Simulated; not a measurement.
NaGdO2 (8 atoms in the cell), run with an electronic-structure code.

```
crystal:
  lattice:
    - [-2.3417409844, 2.3417409844, 5.3298868237]
    - [2.3417409844, -2.3417409844, 5.3298868237]
    - [2.3417409844, 2.3417409844, -5.3298868237]
  atoms:
    - { symbol: Na, position: [0.5, 0.5, 0.0] }
    - { symbol: Na, position: [0.25, 0.75, 0.5] }
    - { symbol: Gd, position: [0.0, 0.0, 0.0], spin: 7.53 }
    - { symbol: Gd, position: [0.75, 0.25, 0.5], spin: 7.53 }
    - { symbol: O, position: [0.2198580642, 0.2198580642, 0.0] }
    - { symbol: O, position: [0.9698580642, 0.4698580642, 0.5] }
    - { symbol: O, position: [0.5301419358, 0.0301419358, 0.5] }
    - { symbol: O, position: [0.7801419358, 0.7801419358, 0.0] }
basis:
  ecutwfc: 420
kpoints:
  mp_grid: { grid: [6, 6, 6] }
hamiltonian:
  xc: pbe
  hubbard: { sites: [{ species: Gd, l: f, u_eff: 5.0 }] }
scf:
  occupations: { method: gaussian, width: 2.0 }
  lower_state_search: "off"
  max_iter: 80
output:
  forces: true
  eigenvalues: true
  stress: true
magnetization:
  spin_polarized: true
```

Launched with:
```bash
dft run input.yaml --threads 8 --pin off --max-ram 14336MiB --backend cpu --events-out ev --progress --plain --runs-dir out
```

**Will this run converge, and how?**

Converged, in 17 iterations in all. There are 2 passes, of 15 and 2 iterations. In pass 1, the residual falls unevenly and jumps up by a factor of two or more twice on the way down. The program keeps the magnetisation out of the quasi-Newton mixer until iteration 7 and then restarts the mixer with it. The net moment goes from 12.3 to 13.9 μB per cell. The input holds a fault (a smearing of electronvolts). The SCF closed all the same, which doesn't make the results meaningful for the real system.

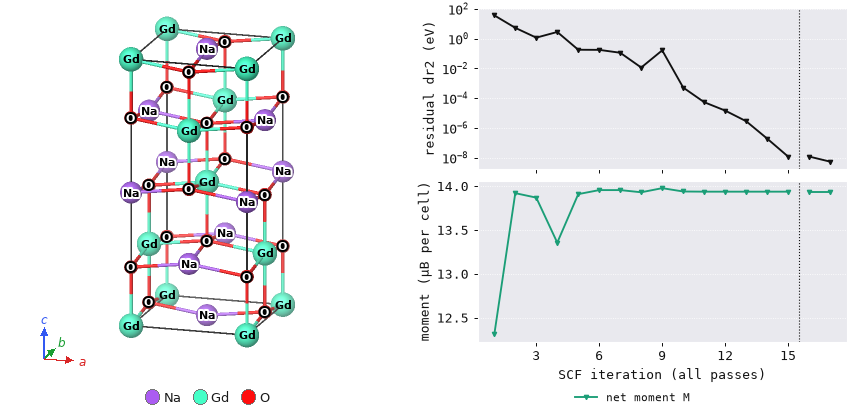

Beside the plot: the structure in its conventional cell.

SCF iterations of a calculation: density residual dr2, magnetic moments. The dotted line parts a first SCF on fewer bands from the closing SCF on all bands, which starts from the first one's density. dr2 is the charge part; the magnetisation has a residual of its own.

The run behind this (8 atoms in its input) needed 9.8 s (wall time) on 8 threads of Arm Neoverse V1, with a peak memory of 0.97 GiB. The host was shared, so the time is rough. The program was a development build.
